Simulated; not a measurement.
## SiO2 (P3_121):Li_i (void), thermodynamic levels from a 72-atom cell

Wanted: the transition levels of a interstitial in SiO2 (P3_121), from a cell of 72 host atoms with 1 Li put in.

Method: place-levels on r2SCAN runs: charge-transition levels and formation energies with image-charge correction and potential alignment at the atomic sites; PAW set soft_1.

## (1) Starting point

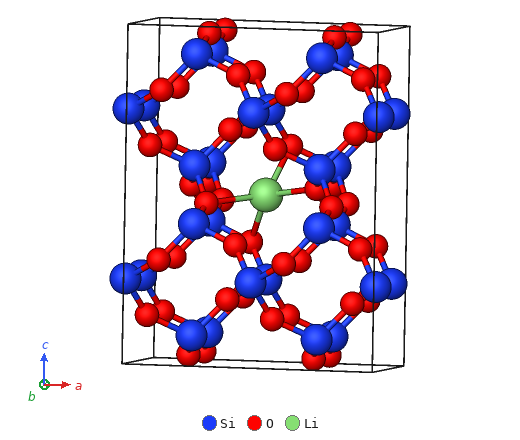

The cell as given, slightly off an axis (silicon blue, oxygen red, lithium green). Some periodic images of atoms are drawn too.

The cell holds 73 atoms: 24 Si, 48 O and 1 Li. Its edges and angles: a = 9.842 Å, b = 9.842 Å, c = 10.833 Å, α = 90.0°, β = 90.0°, γ = 120.0°. It derives from SiO2 (space group P3_121). Nearest the centre at fractional (1.000, 0.173, 0.083): Li73 at 0.00 Å, O54 at 2.26 Å, O6 at 2.26 Å, O59 at 2.27 Å, O7 at 2.27 Å, O13 at 2.39 Å, O44 at 2.39 Å, Si1 at 2.47 Å.

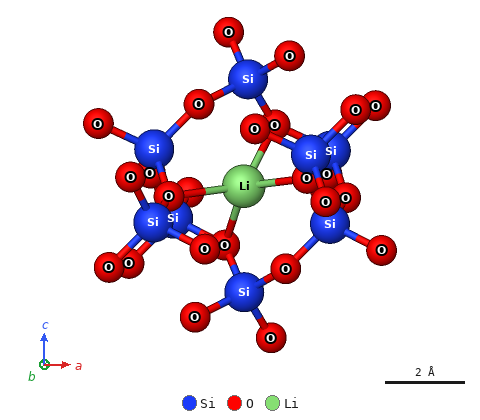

The atoms within 5 Å of the centre.

Screening for the image-charge correction: ε∞ = (2.49, 2.49, 2.52), ε0 = (4.64, 4.64, 4.86), computed on the host (DFPT, PBEsol, on the r2SCAN cell), and a cell off the functional's own equilibrium shifts the ionic part.

The cell's shortest repeat is 9.8 Å.

## (2) The runs of each charge state

A transition level is the Fermi level at which two charge states cost the same, so each charge needs its own total energy, at its own relaxed structure.

Each atom starts 0.05 Å or so off its site in a random direction: a symmetric start keeps its symmetry, and would miss off-centre moves and Jahn–Teller distortions. Forces are taken at one point at (¼, ¼, ¼). The cell holds 1 electron fewer than the neutral one, with a uniform background that keeps it neutral on the whole.

The sampling was tested on the host first: at the k-points planned (1x1x1 shifted 0.25 0.25 0.25) its energy lies 0.000 eV an atom from the dense-mesh value, under the bound of 0.02 eV set for this test; that bounds the host's error, not the defect's.

One of the inputs; charge, spin and start change from state to state.

qp1.relax/input.yaml

```yaml
crystal:
  lattice:
    - [9.84220413, 0.0, 0.0]
    - [-4.92110207, 8.52359881, 0.0]
    - [0.0, 0.0, 10.83306953]
  atoms:
    - { symbol: Si, position: [0.26551436, 0.26551436, 0.0] }
    - { symbol: Si, position: [0.0, 0.23448564, 0.33333333] }
    - { symbol: Si, position: [0.23448564, 0.0, 0.16666667] }
    - { symbol: O, position: [0.13451903, 0.2066065, 0.39229212] }
    - { symbol: O, position: [0.2933935, 0.42791253, 0.05895878] }
    - { symbol: O, position: [0.07208747, 0.36548097, 0.22562545] }
    - { symbol: O, position: [0.2066065, 0.13451903, 0.10770788] }
[... 3 atom lines left out ...]
    - { symbol: Si, position: [0.0, 0.23448564, 0.83333333] }
[... 1 atom line left out ...]
    - { symbol: O, position: [0.13451903, 0.2066065, 0.89229212] }
[... 7 atom lines left out ...]
    - { symbol: Si, position: [0.23448564, 0.5, 0.16666667] }
[... 15 atom lines left out ...]
    - { symbol: Si, position: [0.76551436, 0.26551436, 0.0] }
[... 1 atom line left out ...]
    - { symbol: Si, position: [0.73448564, 0.0, 0.16666667] }
[... 3 atom lines left out ...]
    - { symbol: O, position: [0.7066065, 0.13451903, 0.10770788] }
    - { symbol: O, position: [0.86548097, 0.07208747, 0.27437455] }
[... 8 atom lines left out ...]
    - { symbol: O, position: [0.86548097, 0.07208747, 0.77437455] }
    - { symbol: O, position: [0.92791253, 0.2933935, 0.94104122] }
    - { symbol: Si, position: [0.76551436, 0.76551436, 0.0] }
[... 3 atom lines left out ...]
    - { symbol: O, position: [0.7933935, 0.92791253, 0.05895878] }
[... 12 atom lines left out ...]
    - { symbol: O, position: [0.92791253, 0.7933935, 0.94104122] }
    - { symbol: Li, position: [1.0, 0.173454, 0.083333] }
  host:
    repeats: [2, 2, 2]
    atoms:
      - { symbol: Si, position: [0.53102872, 0.53102872, 0.0] }
      - { symbol: Si, position: [0.0, 0.46897128, 0.66666667] }
      # ... 7 more atoms of the perfect host
total_charge: 1
basis:
  ecutwfc: 500
  xc_grid: 2
hamiltonian:
  xc: r2scan
  pseudopotentials: { kind: paw, paw: { folder: soft_1 } }
kpoints:
  mp_grid: { grid: [1, 1, 1], shift: [0.25, 0.25, 0.25] }
scf:
  occupations: { method: fixed }
  max_iter: 100
output:
  forces: true
  charged_corrections:
    epsilon: [2.49, 2.49, 2.52]
    static_epsilon: [4.64, 4.64, 4.86]
    defect_position: [1.0, 0.173454, 0.083333]
relax:
  f_tol: 0.02
  max_steps: 80
  random_displacement: { amplitude: 0.05, seed: 9739 }
checkpoint:
  write: "../qp1.relax.run"
  compress: false
  write_wavefunctions: true
  write_every: 100000
```

Command:

```
$ dft run input.yaml --threads 4 --pin off --max-ram 7536MiB --backend cpu --events-out ev --progress --plain --runs-dir out
```

The relaxed structure is kept and the sampling changed to a 2×2×2 shifted mesh.

The run of this state that the levels use, under r2SCAN:

qp1.point/input.yaml

```yaml
crystal:
  checkpoint: "../qp1.relax.run"
  host: checkpoint
total_charge: 1
basis:
  ecutwfc: 500
  xc_grid: 2
hamiltonian:
  xc: r2scan
  pseudopotentials: { kind: paw, paw: { folder: soft_1 } }
kpoints:
  mp_grid: { grid: [2, 2, 2], shift: [0.5, 0.5, 0.5] }
scf:
  occupations: { method: fermi_dirac, width: 0.01 }
  max_iter: 100
output:
  forces: true
  eigenvalues: true
  charged_corrections:
    epsilon: [2.49, 2.49, 2.52]
    static_epsilon: [4.64, 4.64, 4.86]
    defect_position: [1.0, 0.173454, 0.083333]
  eigenstates: { localisation: true }
  populations: true
  band_densities: [{ bands: [v1, v1] }, { bands: [c1, c1] }]
  write_density: true
  write_potential: true
  volumetric_format: npy
checkpoint:
  read: "../qp1.relax.run"
  write: "../qp1.point.run"
  compress: false
  write_wavefunctions: false
  write_every: 100000
```

Relaxations under r2SCAN at one point at (¼, ¼, ¼); times on 4 threads of Intel Xeon 6975P-C (Granite Rapids), shared host:

```tsv
charge	moment (μB)	occupations	outcome	steps	largest displacement against the far atoms (Å)	time
0	1	fixed	converged	20	1.89	5.5 min
+1	0	fixed	converged	18	1.89	2.4 min
```

Single points under r2SCAN at a 2×2×2 shifted mesh; times on 4 threads of Intel Xeon 6975P-C (Granite Rapids), shared host:

```tsv
charge	moment (μB)	occupations	outcome	time
0	1	fermi-dirac	converged	1.9 min
+1	0	fermi-dirac	converged	44 s
```

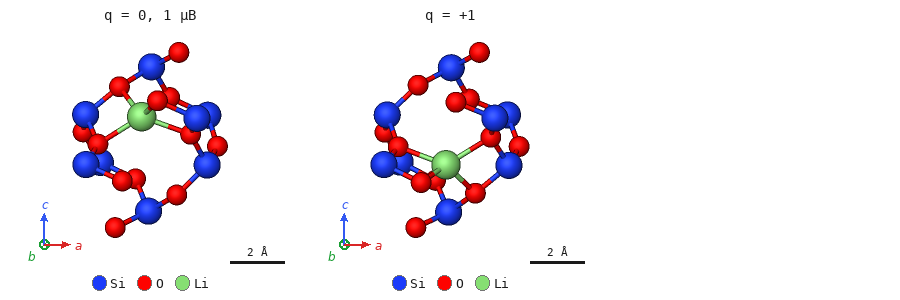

The structures near the centre after relaxation with r2SCAN, by charge.

Distances (Å) from Li73 to the nearest atoms after relaxation with r2SCAN:

```tsv
charge	moment (μB)	1.	2.	3.	4.	5.	6.
0	1	O 1.95	O 1.95	O 1.98	O 1.98	Si 2.56	Si 2.60
+1	0	O 1.95	O 1.95	O 1.97	O 1.98	Si 2.55	Si 2.59
```

## (3) place-levels, r2SCAN

A charged cell interacts with its images and the background, and its potential has another zero than the host's. place-levels removes the first by a point-charge model, screened by the static dielectric constant since the ions have relaxed around the charge, and the second by comparing potentials at atoms far from the defect.

The host is a run of the defect-free crystal in the same cutoffs, grids and k-points, so that basis and sampling errors cancel in part in the differences. The host is run in a cell of 9 atoms on a matching mesh. Its band edges are searched through the zone by a band path, so the gap is smaller than, or equal to, that on the mesh. Chemical potentials are energies per atom of Li (bcc), run with the same functional and cutoff.

levels.point.yaml

```yaml
host:
  run: host.point.run
states: [q0_M1.point.run, qp1.point.run]
geometry_from:
  q0_M1.point.run: q0_M1.relax.run
  qp1.point.run: qp1.relax.run
  host.point.run: host.relax.run
chemical_potentials:
  Li:
    energy: -205.132397
    dataset: <sha256 of the dataset>
epsilon: [2.49, 2.49, 2.52]
static_epsilon: [4.64, 4.64, 4.86]
vertical:
  - { from: qp1.point.run, to: qp1.point_neutral.run }
```

Command:

```
$ dft place-levels levels.point.yaml -- --threads 4 --pin off --max-ram 7536MiB
```

Numbers of over 12 decimals in the logs are rounded to 6 here.

Output:

```text
[... repeated set-up lines and file paths are left out, and long positions are rounded to six places ...]
(+1/0) 6.651 eV above the valence edge (+6.735 eV without the band-filling correction), in the conduction band
formation energy of charge +1: -4.885 eV with the Fermi level at the valence edge
formation energy of charge 0: +1.765 eV with the Fermi level at the valence edge
vertical +1 to 0: no energy, since no alignment is typed
  the change from vertical[0].from (qp1.point.run) to vertical[0].to (qp1.point_neutral.run): by its potential at epsilon [2.49, 2.49, 2.52] it stands at 0.075 0.080 0.002, with an rms radius of about 5.9 Å (3.4 3.4 3.5 Å across the planes of the cell's [...]
  edges by r2scan, gap 6.602 eV; the host is sampled to repeats of 19.68 Å
  the defect's cells are sampled to repeats of 19.68 Å, like sampling
  charge +1: -42934.4306 eV with its correction of +0.467 eV, at epsilon [4.64, 4.64, 4.86], aligned at sites: +0.0189 eV, mean over 40 atomic sites at or beyond 4.92 Å from the defect at [1.0000, 0.1735, 0.0833], with -0.010422 for the charge's moments and [...]
  charge 0: +0.000 eV for its dipole among its images, +0.004 omitted
  of states[1] (qp1.point.run): it parts from the run at its places by a charge that spreads by about 3.4 Å along one vector (1.5 Å or more is wide), by its potential at epsilon [2.49, 2.49, 2.52], taken for that of held ions (one typed too small widens it), [...]
  of states[0] (q0_M1.point.run): a band-filling correction moves a carrier to the host's band edge, which changes its energy by -0.085 eV; its displacements don't fall off away from the defect: farther atoms stand 0.05 Å off the host's places. [...]
  of vertical[0].from (qp1.point.run): its displacements don't fall off away from the defect: farther atoms stand 0.049 Å off the host's places. [...]
  of vertical[0].to (qp1.point_neutral.run): its displacements don't fall off away from the defect: farther atoms stand 0.049 Å off the host's places. [...]
```

Elapsed: 0.17 s, on 4 threads of Intel Xeon 6975P-C (Granite Rapids), shared host.

Levels between the charges placed, in eV above the valence top:

```tsv
	gap (eV)	(+1/0)
r2SCAN	6.60	6.65
```

Corrections by state:

```tsv
charge	moment (μB)	image terms and alignment (eV)	band filling (eV)	ε used	over the lowest of its charge, as the program ranks them, band filling apart (eV)
+1	0.0	0.467	-	principal values (4.64, 4.64, 4.86)	0.000
0	1.0	0.000	-0.085	-	0.000
```

The charged structures listed were also run neutral, and place-levels reads from each pair, by the potential or the spins, how wide the charge is by which they differ; that can be the carrier of either run.

```tsv
charge	rms radius (Å)	spread where it is widest against the cell (Å)	wide from (Å)	reading
+1	5.9	3.43	1.48	wide
```

The neutral runs of these pairs need not share the spin of the lowest neutral state, and very wide values only mean spread over the cell.

From the program's caveats on the states, each cut to its opening words:

- charge +1: it parts from the run at its places by a charge that spreads by about 3.4 Å along one vector (1.5 Å or more is wide), by its potential at epsilon [2.49, 2.49, [...]
- charge +1: its displacements don't fall off away from the defect: farther atoms stand 0.049 Å off the host's places
- charge 0 (1 μB): a band-filling correction moves a carrier to the host's band edge, which changes its energy by -0.085 eV
- charge 0 (1 μB): its displacements don't fall off away from the defect: farther atoms stand 0.05 Å off the host's places
- charge 0 (1 μB): its moments are held at its close (magnetization.spin_locking), by a field of 0.179 eV a Bohr magneton, and its energy and levels are of the state that this [...]
- charge 0 (1 μB): flagged: stability check not made

The host's formation energy from the elements is -3.018 eV per atom; it sets how far the chemical potentials can move.

Limit set by the element alone; other compounds of these elements are not counted. Chemical potentials from the elements' reference states: O 0.00 eV, Si -9.06 eV, Li 0.00 eV. Formation energy by charge state (O-rich; gap 6.60 eV):

```tsv
charge	at valence top (eV)	at conduction bottom (eV)	correction included (eV)
+1	-4.89	1.72	0.47
0	1.77	1.77	-0.08
```

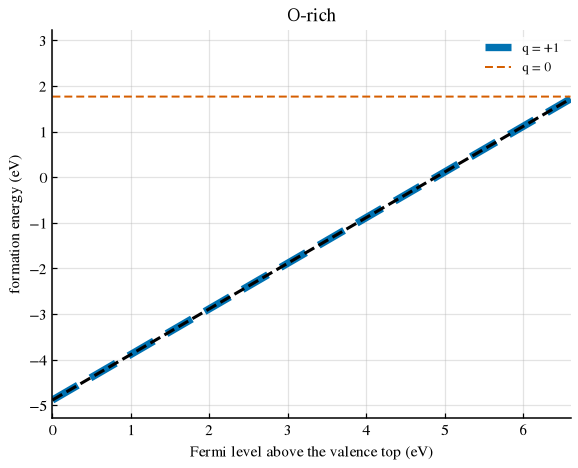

Formation energy against Fermi level; the thick line follows the lowest charge state.

Limit set by the element alone; other compounds of these elements are not counted. Chemical potentials from the elements' reference states: Si 0.00 eV, O -4.53 eV, Li 0.00 eV. Formation energies (Si-rich), with the Fermi level at the valence top and at the conduction bottom (gap 6.60 eV):

```tsv
charge	at valence top (eV)	at conduction bottom (eV)	correction included (eV)
+1	-4.89	1.72	0.47
0	1.77	1.77	-0.08
```

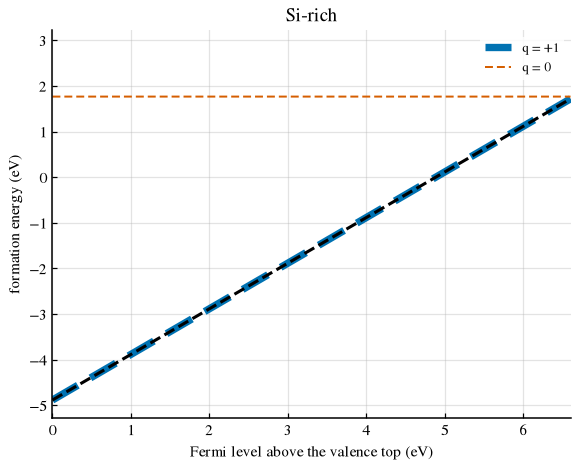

Formation energy against Fermi level; the thick line follows the lowest charge state.

## (4) Effect of the sampling

The relaxations' own energies give the levels at their sampling, for comparison.

levels.relax_mesh.yaml

```yaml
host:
  run: host.relax.run
states: [q0_M1.relax.run, qp1.relax.run]
chemical_potentials:
  Li:
    energy: -205.132397
    dataset: <sha256 of the dataset>
```

Command:

```
$ dft place-levels levels.relax_mesh.yaml -- --threads 4 --pin off --max-ram 7536MiB
```

Output:

```text
[...]
formation energy of charge +1: -4.886 eV with the Fermi level at the valence edge
formation energy of charge 0: +1.765 eV with the Fermi level at the valence edge
  edges by r2scan, gap 6.602 eV; the host is sampled to repeats of 14.64 Å
[... the lines on each state left out ...]
```

Run time: 0.07 s. Hardware: 4 threads.

Levels between neighbouring charges, in eV above the valence top:

```tsv
	gap (eV)	(+1/0)
one point at (¼, ¼, ¼)	6.60	6.65
a 2×2×2 shifted mesh	6.60	6.65
```

Going from one point at (¼, ¼, ¼) to a 2×2×2 shifted mesh moves formation energies against the elements by up to 0.00 eV; band-filling terms, which differ between samplings, are in these energies.

## (5) What came out

```json
{
  "gap of the host": "6.60 eV (r2SCAN)",
  "level (plus 1/0)": "6.65 eV above the valence top, past the conduction bottom (6.74 eV above the valence top without the band-filling term)",
  "lowest of the charges placed, just above the valence top (0.02 eV)": "+1",
  "lowest of the charges placed, just below the conduction bottom (0.02 eV)": "+1",
  "lowest formation energy at mid-gap of the charges run, O-rich": "-1.58 eV",
  "lowest formation energy at mid-gap of the charges run, Si-rich": "-1.58 eV"
}
```

**Reading.** Of the charges placed (0 and +1), +1 is the lowest from 0.02 eV above the valence top to 0.02 eV below the conduction bottom, a gap of 6.60 eV. Charges above +1 and below 0 were not placed, so these runs say nothing of levels that involve them. States placed: +1 at 0 μB; 0 at 1 μB. Other spin states or structures, where not listed, weren't placed. The program finds carriers beyond a band edge of the host and adds a band-filling term at charge 0 (-0.08 eV); steps to such a charge show no bound level, and a defect level inside a band would be read the same way. At charge 0 and +1 the atom put in ends up to 1.9 Å from its starting place, so the name tells the start alone and the levels can join different sites. Li is taken at its element; compounds, which aren't counted here, bound the chemical potentials and would shift these formation energies. Going from one point at (¼, ¼, ¼) to a 2×2×2 shifted mesh moves formation energies against the elements by up to 0.00 eV; band-filling terms, which differ between samplings, are in these energies. Keep in mind: r2SCAN makes the gap too small and tends to spread out bound carriers; where a gas molecule sets a chemical potential or the host's formation energy, its binding is uncorrected.

[Logs are printed without paths, hosts, clocks, repeated set-up lines and the standing remarks that a program may print on its own settings, such as how far it seeks lower states.]

[Hosts, paths, dates, database ids (printed as entryN), source tags and the programs' standing remarks are cut or masked in the printed files.]

[Where a table of states has a column of steps, it counts the stored structures, which are thinned; the runs took as many ionic steps or more.]

[A defect's name tells the site on which it was built; relaxed atoms can leave that site.]

[For some hosts the program warned that the k-mesh of the response run may be too coarse for force constants and the static dielectric constant; such warnings are not shown here.]
